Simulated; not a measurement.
C₂H₅LiSi: single-point calculation

System: C₂H₅LiSi.
Method: RHF-CCSD(T), frozen core/def2-TZVPP.

The geometry comes from this level: PBE0-D4/def2-TZVP.

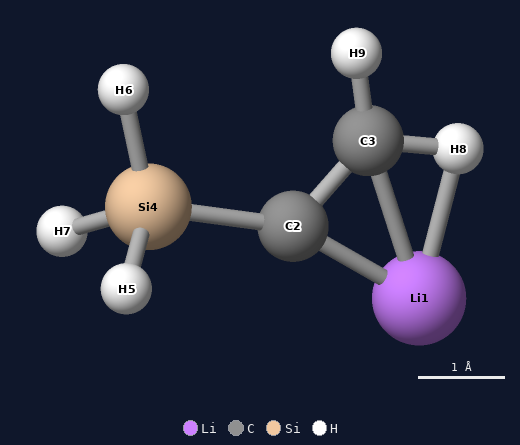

**Figure 1.** The structure (ball-and-stick view, seen at a tilt; atoms are numbered from 1 in the order of the input). Sticks mark near contacts. Bond lengths as drawn: C–C 1.34 Å, C–H 1.10 to 1.13 Å, C–Li 1.87 to 2.10 Å, C–Si 1.83 Å, H–Li 1.85 Å and H–Si 1.49 to 1.50 Å.

The input
```yaml
crystal:
  periodic: [false, false, false]
  atoms:
    - {symbol: Li, position_ang: [-1.396731, -1.699959, -1.035336]}
    - {symbol: C, position_ang: [-0.295146, -0.308943, -0.441563]}
    - {symbol: C, position_ang: [-0.551063, -0.923440, 0.717979]}
    - {symbol: Si, position_ang: [0.771293, 1.180309, -0.503410]}
    - {symbol: H, position_ang: [0.019390, 2.334042, -1.078293]}
    - {symbol: H, position_ang: [1.313398, 1.625048, 0.823125]}
    - {symbol: H, position_ang: [1.942255, 0.944061, -1.397837]}
    - {symbol: H, position_ang: [-1.199867, -1.840513, 0.802399]}
    - {symbol: H, position_ang: [-0.196612, -0.658936, 1.720153]}
basis:
  gaussian: {orbitals: def2-TZVPP}
correlation: {method: ccsd_t}
```

Run on 2 threads of Arm Neoverse V1, 23 GiB of memory available, shared host.

Run as:
```bash
dft run in.yaml --threads 2 --pin off --events-out ev --progress --plain --max-ram 4352MiB
```

Log
```
Functional definition: HF
  name "HF"
  cite "Fock, Z. Phys. 61, 126 (1930) doi:10.1007/BF01340294"
  parent pbe
  exchange = exact_x
  correlation = 0
1152 factors; integrals over basis functions are off by at most 1.3e-3 eV
mean field evaluation 1: about -10200.6515 eV, gradient 3.6e1 eV
mean field evaluation 2: about -10200.8373 eV, gradient 3.6e1 eV
mean field evaluation 4: about -10204.5788 eV, gradient 3.5e0 eV
mean field evaluation 8: about -10204.6420 eV, gradient 2.7e-1 eV
mean field evaluation 16: about -10200.6521 eV, gradient 3.6e1 eV
mean field -10204.64271201 eV, -375.0137027112 hartree, gradient 2.6e-6 eV, S^2 0.000000; 0 other end points of the search recorded, 0 dependent functions left out
7 core orbitals not correlated: weight in the atoms' cores, before any rotation towards them, 1.000 or more for the frozen orbitals, at most 0.000 for the correlated occupied ones
reference -10204.64271201 eV, -375.0137027112 hartree; 10, 10 occupied and 176, 176 virtual orbitals, 1152 factors
second order -13.51830344 eV of doubles, -0.00000000 eV of singles
cycle   1  -14.16578030 eV  change   -6.5e-1 eV  update   8.7e-2
cycle   2  -14.59174076 eV  change   -4.3e-1 eV  update   2.7e-2
cycle   3  -14.66189286 eV  change   -7.0e-2 eV  update   1.2e-2
cycle   4  -14.65559278 eV  change    6.3e-3 eV  update   3.6e-3
cycle   5  -14.65541651 eV  change    1.8e-4 eV  update   1.4e-3
cycle   6  -14.65553353 eV  change   -1.2e-4 eV  update   4.6e-4
cycle   7  -14.65544842 eV  change    8.5e-5 eV  update   1.8e-4
cycle   8  -14.65545293 eV  change   -4.5e-6 eV  update   7.9e-5
cycle   9  -14.65545623 eV  change   -3.3e-6 eV  update   3.2e-5
cycle  10  -14.65544113 eV  change    1.5e-5 eV  update   1.5e-5
```

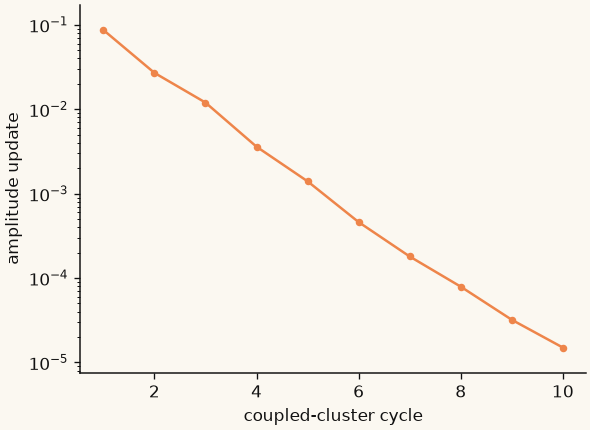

**Figure 2.** Convergence of the coupled-cluster equations: amplitude update against the coupled-cluster cycle. The residual falls at every step.

```
perturbative correction -0.61443332 eV, -0.0225800079 hartree
Total energy: -10219.91258646 eV, -375.5748602469 hartree
```

Summary

```csv
quantity,value
outcome,converged
total energy,−10219.9126 eV
mean-field energy,−10204.6427 eV
CCSD correlation,−14.6554 eV
(T) correction,−0.6144 eV
T1 diagnostic,0.013
SCF solution under orbital rotations,stable
wall time,51 s (CPU time 100 s)
peak memory,2.1 GiB
```
